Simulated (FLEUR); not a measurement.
# Magnetic state of NdSbTe from several starts, part 2 of 3

Aim: find out whether NdSbTe carries moments, and which collinear order costs least.

FLEUR MaX-R8.1; PBE with U = 6 eV on Nd f; all-electron FLAPW, Dirac cores, scalar-relativistic bands.

So far. Step 2 (Run 1 (ferro ++)): After 33 cycles the largest moment stands at 3.03 μB.

## 3. Order 2, typed as antiferro +-

An opposed order shows whether neighbours prefer unlike signs.

inp.xml

```
<?xml version="1.0" encoding="UTF-8" standalone="no"?>
<fleurInput fleurInputVersion="0.39">
   <comment>
      NdSbTe
   </comment>
   <calculationSetup>
      <cutoffs Kmax="3.6" Gmax="10.8" GmaxXC="10.8" numbands="0"/>
      <scfLoop itmax="120" minDistance="0.0001" maxIterBroyd="15" imix="Anderson" alpha="0.05" precondParam="0.0" spinf="2.0" sdNocoIR="T"/>
      <coreElectrons ctail="T" frcor="F" kcrel="0" coretail_lmax="0"/>
      <xcFunctional name="pbe" relativisticCorrections="F"/>
      <magnetism jspins="2"/>
      <soc l_soc="F" theta="0.0" phi="0.0" spav="F"/>
      <expertModes spex="0" secvar="F"/>
      <geometryOptimization l_f="F" forcealpha="1.0" forcemix="BFGS" epsdisp="0.00001" epsforce="0.00001"/>
      <ldaU l_linMix="F" mixParam="0.05" spinf="1.0"/>
   </calculationSetup>
   <cell>
      <bzIntegration valenceElectrons="90.0" mode="hist" fermiSmearingEnergy="0.00183747">
         <kPointListSelection listName="default-1"/>
         <xi:include xmlns:xi="http://www.w3.org/2001/XInclude" href="kpts.xml"> </xi:include>
      </bzIntegration>
      <xi:include xmlns:xi="http://www.w3.org/2001/XInclude" href="sym.xml"> </xi:include>
      <bulkLattice scale="1.0">
         <bravaisMatrix>
            <row-1>    8.2062505725266153     0.0000000000000000     0.0000000000000000</row-1>
            <row-2>    0.0000000000000000     8.2062505725266153     0.0000000000000000</row-2>
            <row-3>    0.0000000000000000     0.0000000000000000    18.1390392898619908</row-3>
         </bravaisMatrix>
      </bulkLattice>
   </cell>
   <atomSpecies>
      <species name="Neodymium 3.000" element="Nd" atomicNumber="60">
         <mtSphere radius="2.8" gridPoints="925" logIncrement="0.014"/>
         <atomicCutoffs lmax="10" lnonsphr="8"/>
         <electronConfig flipSpins="F">
            <coreConfig>(1s1/2) (2s1/2) (2p1/2) (2p3/2) (3s1/2) (3p1/2) (3p3/2) (4s1/2) (3d3/2) (3d5/2) (4p1/2) (4p3/2) (4d3/2) (4d5/2)</coreConfig>
            <valenceConfig>(5s1/2) (5p1/2) (5p3/2) (6s1/2) (4f5/2) (4f7/2)</valenceConfig>
            <stateOccupation state="(4f5/2)" spinUp="1.2142857142857" spinDown="0.5"/>
            <stateOccupation state="(4f7/2)" spinUp="2.2857142857143" spinDown="0.0"/>
         </electronConfig>
         <energyParameters s="6" p="6" d="5" f="4"/>
         <ldaU l="3" U="6.0" J="0.0" l_amf="F"/>
         <lo type="SCLO" l="0" n="5" eDeriv="0"/>
         <lo type="SCLO" l="1" n="5" eDeriv="0"/>
      </species>
      <species name="Neodymium -3.000" element="Nd" atomicNumber="60">
         <mtSphere radius="2.8" gridPoints="925" logIncrement="0.014"/>
         <atomicCutoffs lmax="10" lnonsphr="8"/>
         <electronConfig flipSpins="F">
            <coreConfig>(1s1/2) (2s1/2) (2p1/2) (2p3/2) (3s1/2) (3p1/2) (3p3/2) (4s1/2) (3d3/2) (3d5/2) (4p1/2) (4p3/2) (4d3/2) (4d5/2)</coreConfig>
            <valenceConfig>(5s1/2) (5p1/2) (5p3/2) (6s1/2) (4f5/2) (4f7/2)</valenceConfig>
            <stateOccupation state="(4f5/2)" spinUp="0.5" spinDown="1.2142857142857"/>
            <stateOccupation state="(4f7/2)" spinUp="0.0" spinDown="2.2857142857143"/>
         </electronConfig>
         <energyParameters s="6" p="6" d="5" f="4"/>
         <ldaU l="3" U="6.0" J="0.0" l_amf="F"/>
         <lo type="SCLO" l="0" n="5" eDeriv="0"/>
         <lo type="SCLO" l="1" n="5" eDeriv="0"/>
      </species>
      <species name="Antimony (Sb)" element="Sb" atomicNumber="51">
         <mtSphere radius="2.8" gridPoints="925" logIncrement="0.014"/>
         <atomicCutoffs lmax="10" lnonsphr="8"/>
         <electronConfig flipSpins="F">
            <coreConfig>(1s1/2) (2s1/2) (2p1/2) (2p3/2) (3s1/2) (3p1/2) (3p3/2) (4s1/2) (3d3/2) (3d5/2) (4p1/2) (4p3/2)</coreConfig>
            <valenceConfig>(5s1/2) (4d3/2) (4d5/2) (5p1/2) (5p3/2)</valenceConfig>
            <stateOccupation state="(5p1/2)" spinUp="0.500000" spinDown="0.500000"/>
            <stateOccupation state="(5p3/2)" spinUp="1.000000" spinDown="1.000000"/>
         </electronConfig>
         <energyParameters s="5" p="5" d="5" f="4"/>
         <lo type="SCLO" l="2" n="4" eDeriv="0"/>
      </species>
      <species name="Tellurium (Te)" element="Te" atomicNumber="52">
         <mtSphere radius="2.8" gridPoints="925" logIncrement="0.014"/>
         <atomicCutoffs lmax="10" lnonsphr="8"/>
         <electronConfig flipSpins="F">
            <coreConfig>(1s1/2) (2s1/2) (2p1/2) (2p3/2) (3s1/2) (3p1/2) (3p3/2) (4s1/2) (3d3/2) (3d5/2) (4p1/2) (4p3/2)</coreConfig>
            <valenceConfig>(5s1/2) (4d3/2) (4d5/2) (5p1/2) (5p3/2)</valenceConfig>
            <stateOccupation state="(5p1/2)" spinUp="0.666667" spinDown="0.666667"/>
            <stateOccupation state="(5p3/2)" spinUp="1.333333" spinDown="1.333333"/>
         </electronConfig>
         <energyParameters s="5" p="5" d="5" f="4"/>
         <lo type="SCLO" l="2" n="4" eDeriv="0"/>
      </species>
   </atomSpecies>
   <atomGroups>
      <atomGroup species="Neodymium 3.000">
         <relPos label="                   1">.0000000000 1.000/2.000 -.2747212500</relPos>
         <force calculate="T" relaxXYZ="TTT"/>
      </atomGroup>
      <atomGroup species="Neodymium -3.000">
         <relPos label="                   2">1.000/2.000 .0000000000 .2747212500</relPos>
         <force calculate="T" relaxXYZ="TTT"/>
      </atomGroup>
      <atomGroup species="Antimony (Sb)">
         <relPos label="                   3">.0000000000 .0000000000 .0000000000</relPos>
         <relPos label="                   4">1.000/2.000 1.000/2.000 .0000000000</relPos>
         <force calculate="T" relaxXYZ="TTT"/>
      </atomGroup>
      <atomGroup species="Tellurium (Te)">
         <relPos label="                   5">.0000000000 1.000/2.000 .3753102700</relPos>
         <force calculate="T" relaxXYZ="TTT"/>
      </atomGroup>
      <atomGroup species="Tellurium (Te)">
         <relPos label="                   6">1.000/2.000 .0000000000 -.3753102700</relPos>
         <force calculate="T" relaxXYZ="TTT"/>
      </atomGroup>
   </atomGroups>
   <output dos="F" band="F" slice="F">
      <bandDOS minEnergy="-.5*Htr" maxEnergy="0.5*Htr" sigma="0.015" storeEVData="T"/>
      <plotting iplot="0" polar="F">
         <plot TwoD="T" vec1="  1.0  0.0  0.0" vec2="  0.0  1.0  0.0" vec3="  0.0  0.0  1.0" zero="  0.0  0.0  0.0" file="plot"/>
      </plotting>
      <moessbauerParams electricFieldGradient="F" isomerShift="F" coreHyperfine="F" valenceHyperfine="F"/>
   </output>
</fleurInput>
```

crystal.txt

```
NdSbTe
&input film=F cartesian=F /
4.34256079000  0.00000000000  0.00000000000
0.00000000000  4.34256079000  0.00000000000
0.00000000000  0.00000000000  9.59876622000
1.8897261246
1.0 1.0 1.0

6
60 0.00000000000  0.50000000000  0.72527875000 : 3.000
60 0.50000000000  0.00000000000  0.27472125000 : -3.000
51 0.00000000000  0.00000000000  0.00000000000
51 0.50000000000  0.50000000000  0.00000000000
52 0.00000000000  0.50000000000  0.37531027000
52 0.50000000000  0.00000000000  0.62468973000

&kpt div1=6 div2=6 div3=4 gamma=T /
```

Started as:

```sh
> OMP_NUM_THREADS=1 inpgen -f crystal.txt > inpgen.log  # inp.xml is then edited as shown
> OMP_NUM_THREADS=1 mpirun -n 4 fleur_MPI > fleur.log
```

The program printed:

```text
[banner, memory and clock lines left out]
Welcome to FLEUR        (www.flapw.de)
      MaX-Release 8.1          (www.max-centre.eu)

 ========== k-point set info ==========
 Selected k-point list: default-1
 k-point list type: mesh
 0 x 0 x 0
 Number of k points: 32

 ------------Calculation Setup---------------------------
 Number of PE/node        :            4
 Number of OMP-threads    :            1
 k-points in parallel     :            4
 pe's per k-point         :            1
 No of k-point loops      :            8
 Eigenvalue solver        :       lapack
 Number of basis functions:         1037
 Approximate size of matrices (H+S) per k-point:         0.032 GB
 Iteration:     1   Distance:      25.44578494 me/bohr^3
 Iteration:     2   Distance:      23.39781365 me/bohr^3
 Iteration:     3   Distance:      21.72782360 me/bohr^3
 Iteration:     4   Distance:      62.80864696 me/bohr^3
 Iteration:     5   Distance:      65.28548655 me/bohr^3
 Iteration:     6   Distance:      65.33180931 me/bohr^3
 Iteration:     7   Distance:       9.90482964 me/bohr^3
 Iteration:     8   Distance:      10.78265406 me/bohr^3
 Iteration:     9   Distance:      10.79664077 me/bohr^3
 Iteration:    10   Distance:       8.28033246 me/bohr^3
[... 18 iterations left out ...]
 Iteration:    29   Distance:       0.00253113 me/bohr^3
 Iteration:    30   Distance:       0.00219494 me/bohr^3
 Iteration:    31   Distance:       0.00154064 me/bohr^3
 Iteration:    32   Distance:       0.00037862 me/bohr^3
 Iteration:    33   Distance:       0.00019191 me/bohr^3
 Iteration:    34   Distance:       0.00026124 me/bohr^3
 Iteration:    35   Distance:       0.00022231 me/bohr^3
 Iteration:    36   Distance:       0.00025781 me/bohr^3
 Iteration:    37   Distance:       0.00016204 me/bohr^3
 Iteration:    38   Distance:       0.00008794 me/bohr^3

 ********************************************************************
 Run finished successfully
 Stop message:
   all done
 ********************************************************************

--- out.xml (last complete iteration) ---
<iteration numberForCurrentRun="   38" overallNumber="   38">
         [... left out ...]
         <bandgap value="0.0640821023" units="eV"/>
         <sumValenceSingleParticleEnergies value="-40.5056379910" units="Htr"/>
         <FermiEnergy value="0.2934323248" units="Htr"/>
         <valenceDensity>
            <mtCharges spin="1">
               <mtCharge atomType="1" total="7.3808825" s="1.0414520" p="2.9182989" d="0.4150692" f="3.0040103"/>
               <mtCharge atomType="2" total="4.3328378" s="1.0370924" p="2.9043957" d="0.3503258" f="0.0389794"/>
               <mtCharge atomType="3" total="6.7807885" s="0.7603373" p="0.9734392" d="5.0345162" f="0.0104032"/>
               <mtCharge atomType="4" total="7.3279935" s="0.8154592" p="1.4903540" d="5.0156978" f="0.0051654"/>
               <mtCharge atomType="5" total="7.3069627" s="0.8144726" p="1.4677183" d="5.0175225" f="0.0057440"/>
            </mtCharges>
            <mtCharges spin="2">
               <mtCharge atomType="1" total="4.3328386" s="1.0370924" p="2.9043958" d="0.3503264" f="0.0389795"/>
               <mtCharge atomType="2" total="7.3808816" s="1.0414520" p="2.9182988" d="0.4150685" f="3.0040101"/>
               <mtCharge atomType="3" total="6.7807886" s="0.7603373" p="0.9734393" d="5.0345162" f="0.0104032"/>
               <mtCharge atomType="4" total="7.3069625" s="0.8144726" p="1.4677183" d="5.0175224" f="0.0057440"/>
               <mtCharge atomType="5" total="7.3279936" s="0.8154592" p="1.4903541" d="5.0156978" f="0.0051654"/>
            </mtCharges>
            <spinDependentCharge spin="1" total="45.0000000" interstitial="5.0897464" mtSpheres="39.9102536"/>
            <spinDependentCharge spin="2" total="45.0000000" interstitial="5.0897464" mtSpheres="39.9102535"/>
            <totalCharge value="90.0000000000"/>
         </valenceDensity>
         [... left out ...]
         <magneticMomentsInMTSpheres units="muBohr">
            <globalMagMoment atomType="1" vec="0.00000   0.00000   3.04805"/>
            <localMagMoment atomType="1" vec="0.00000   0.00000   3.04805"/>
            <globalMagMoment atomType="2" vec="0.00000   0.00000  -3.04805"/>
            <localMagMoment atomType="2" vec="0.00000   0.00000  -3.04805"/>
            <globalMagMoment atomType="3" vec="0.00000   0.00000   0.00000"/>
            <localMagMoment atomType="3" vec="0.00000   0.00000   0.00000"/>
            <globalMagMoment atomType="4" vec="0.00000   0.00000   0.02103"/>
            <localMagMoment atomType="4" vec="0.00000   0.00000   0.02103"/>
            <globalMagMoment atomType="5" vec="0.00000   0.00000  -0.02103"/>
            <localMagMoment atomType="5" vec="0.00000   0.00000  -0.02103"/>
         </magneticMomentsInMTSpheres>
         [... left out ...]
         <totalEnergy value="   -45821.4419204238" units="Htr">
            <sumOfEigenvalues value="   -27977.4893555226">
               <coreElectrons value="-27936.9837175316"/>
               <valenceElectrons value="-40.5056379910"/>
            </sumOfEigenvalues>
            <densityCoulombPotentialIntegral value="-75319.8628770654"/>
            <densityEffectivePotentialIntegral value="-76808.7554811735"/>
            <chargeDenXCDenIntegral value="-1140.2890654629"/>
            <FockExchangeEnergyValence value="0.0000000000"/>
            <FockExchangeEnergyCore value="0.0000000000"/>
         [... left out ...]
            <dftUCorrection value="-0.6492694980"/>
            <tkbTimesEntropy value="0.0002724441"/>
            <freeEnergy value="-45821.4421928679"/>
            <extrapolationTo0K value="-45821.4420566459"/>
         </totalEnergy>
         <ldaUDensityMatrix>
            <densityMatrixFor spin="1" atomType="1" uIndex="1" l="3" U="6.00000000" J="0.00000000">
               (+0.37420,+0.00000) (+0.00000,+0.00000) (+0.00000,+0.00000) (+0.00000,+0.00000) (-0.47676,+0.00024) (+0.00000,+0.00000) (+0.00000,+0.00000)
               (+0.00000,+0.00000) (+0.49851,+0.00000) (+0.00000,+0.00000) (+0.00000,+0.00000) (+0.00000,+0.00000) (+0.49122,+0.00000) (+0.00000,+0.00000)
               (+0.00000,+0.00000) (+0.00000,+0.00000) (+0.62262,+0.00000) (+0.00000,+0.00000) (+0.00000,+0.00000) (+0.00000,+0.00000) (-0.47676,-0.00024)
               (+0.00000,+0.00000) (+0.00000,+0.00000) (+0.00000,+0.00000) (+0.01336,+0.00000) (+0.00000,+0.00000) (+0.00000,+0.00000) (+0.00000,+0.00000)
               (-0.47676,-0.00024) (+0.00000,+0.00000) (+0.00000,+0.00000) (+0.00000,+0.00000) (+0.62262,+0.00000) (+0.00000,+0.00000) (+0.00000,+0.00000)
               (+0.00000,+0.00000) (+0.49122,+0.00000) (+0.00000,+0.00000) (+0.00000,+0.00000) (+0.00000,+0.00000) (+0.49851,+0.00000) (+0.00000,+0.00000)
               (+0.00000,+0.00000) (+0.00000,+0.00000) (-0.47676,+0.00024) (+0.00000,+0.00000) (+0.00000,+0.00000) (+0.00000,+0.00000) (+0.37420,+0.00000)
            </densityMatrixFor>
            <densityMatrixFor spin="1" atomType="2" uIndex="2" l="3" U="6.00000000" J="0.00000000">
               (+0.00585,+0.00000) (+0.00000,+0.00000) (+0.00000,+0.00000) (+0.00000,+0.00000) (-0.00233,+0.00004) (+0.00000,+0.00000) (+0.00000,+0.00000)
               (+0.00000,+0.00000) (+0.00483,+0.00000) (+0.00000,+0.00000) (+0.00000,+0.00000) (+0.00000,+0.00000) (-0.00065,+0.00000) (+0.00000,+0.00000)
               (+0.00000,+0.00000) (+0.00000,+0.00000) (+0.00530,+0.00000) (+0.00000,+0.00000) (+0.00000,+0.00000) (+0.00000,+0.00000) (-0.00233,-0.00004)
               (+0.00000,+0.00000) (+0.00000,+0.00000) (+0.00000,+0.00000) (+0.00701,+0.00000) (+0.00000,+0.00000) (+0.00000,+0.00000) (+0.00000,+0.00000)
               (-0.00233,-0.00004) (+0.00000,+0.00000) (+0.00000,+0.00000) (+0.00000,+0.00000) (+0.00530,+0.00000) (+0.00000,+0.00000) (+0.00000,+0.00000)
               (+0.00000,+0.00000) (-0.00065,+0.00000) (+0.00000,+0.00000) (+0.00000,+0.00000) (+0.00000,+0.00000) (+0.00483,+0.00000) (+0.00000,+0.00000)
               (+0.00000,+0.00000) (+0.00000,+0.00000) (-0.00233,+0.00004) (+0.00000,+0.00000) (+0.00000,+0.00000) (+0.00000,+0.00000) (+0.00585,+0.00000)
            </densityMatrixFor>
            <densityMatrixFor spin="2" atomType="1" uIndex="1" l="3" U="6.00000000" J="0.00000000">
               (+0.00585,+0.00000) (+0.00000,+0.00000) (+0.00000,+0.00000) (+0.00000,+0.00000) (-0.00233,-0.00004) (+0.00000,+0.00000) (+0.00000,+0.00000)
               (+0.00000,+0.00000) (+0.00483,+0.00000) (+0.00000,+0.00000) (+0.00000,+0.00000) (+0.00000,+0.00000) (-0.00065,+0.00000) (+0.00000,+0.00000)
               (+0.00000,+0.00000) (+0.00000,+0.00000) (+0.00530,+0.00000) (+0.00000,+0.00000) (+0.00000,+0.00000) (+0.00000,+0.00000) (-0.00233,+0.00004)
               (+0.00000,+0.00000) (+0.00000,+0.00000) (+0.00000,+0.00000) (+0.00701,+0.00000) (+0.00000,+0.00000) (+0.00000,+0.00000) (+0.00000,+0.00000)
               (-0.00233,+0.00004) (+0.00000,+0.00000) (+0.00000,+0.00000) (+0.00000,+0.00000) (+0.00530,+0.00000) (+0.00000,+0.00000) (+0.00000,+0.00000)
               (+0.00000,+0.00000) (-0.00065,+0.00000) (+0.00000,+0.00000) (+0.00000,+0.00000) (+0.00000,+0.00000) (+0.00483,+0.00000) (+0.00000,+0.00000)
               (+0.00000,+0.00000) (+0.00000,+0.00000) (-0.00233,-0.00004) (+0.00000,+0.00000) (+0.00000,+0.00000) (+0.00000,+0.00000) (+0.00585,+0.00000)
            </densityMatrixFor>
            <densityMatrixFor spin="2" atomType="2" uIndex="2" l="3" U="6.00000000" J="0.00000000">
               (+0.37420,+0.00000) (+0.00000,+0.00000) (+0.00000,+0.00000) (+0.00000,+0.00000) (-0.47676,-0.00024) (+0.00000,+0.00000) (+0.00000,+0.00000)
               (+0.00000,+0.00000) (+0.49851,+0.00000) (+0.00000,+0.00000) (+0.00000,+0.00000) (+0.00000,+0.00000) (+0.49122,+0.00000) (+0.00000,+0.00000)
               (+0.00000,+0.00000) (+0.00000,+0.00000) (+0.62262,+0.00000) (+0.00000,+0.00000) (+0.00000,+0.00000) (+0.00000,+0.00000) (-0.47676,+0.00024)
[... rest left out ...]
```

It took 15 min on 4 MPI ranks of Arm Neoverse V1, shared host; peak memory 0.72 GiB.

Spin moment in the muffin-tin sphere by atom:

```csv
atom,spin moment in the muffin-tin sphere (μB)
Nd1,3.05
Nd2,-3.05
Sb3,0.00
Sb4,0.00
Te5,0.02
Te6,-0.02
```

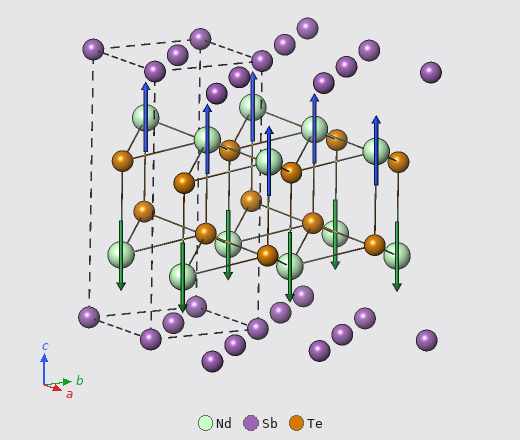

Spin moment in the muffin-tin sphere as arrows, the longest 3.05 μB. Up and down stand for the sign. Arrows give size and sign along the axis of quantisation, drawn up and down the page. The two directions have two colours. 2×2×1 cells are drawn. Some periodic images of atoms are drawn too.

Read from the output:

| Item | Value |
| --- | --- |
| free energy | -1246864.9619 eV |
| program's band gap on this mesh (in a metal only a level spacing) | 0.06408 eV |
| magnetization | 0 μB |
| final state | antiferromagnetic |

It lies 1.21 meV a seeded atom under the first start, and its largest moment is 3.05 μB against 3.03 μB.

## 4. Ranking

Free energies are divided by the number of seeded atoms.

Orders:

```csv
start,final state,typed order kept,energy over the lowest (meV a seeded atom),largest sphere moment (μB),net moment (μB a primitive cell),mesh matched,CPU time (s)
ferro ++,ferromagnetic,yes,1.21,3.035,6.007,yes,1255
antiferro +-,antiferromagnetic,yes,0,3.048,0,yes,3629
```

[end of part 2 of 3]

[Logs and program files are shortened in this print: banners, set-up blocks, solver, clock and traceback lines can be left out without a mark of their own.]

[Logs are printed without paths, hosts, clocks, repeated set-up lines and the standing remarks that a program may print on its own settings, such as how far it seeks lower states.]

[Hosts, paths, dates, database ids (printed as entryN), source tags and the programs' standing remarks are cut or masked in the printed files.]

[Where a cell is said to come from a database of computed structures, the database is the Materials Project.]
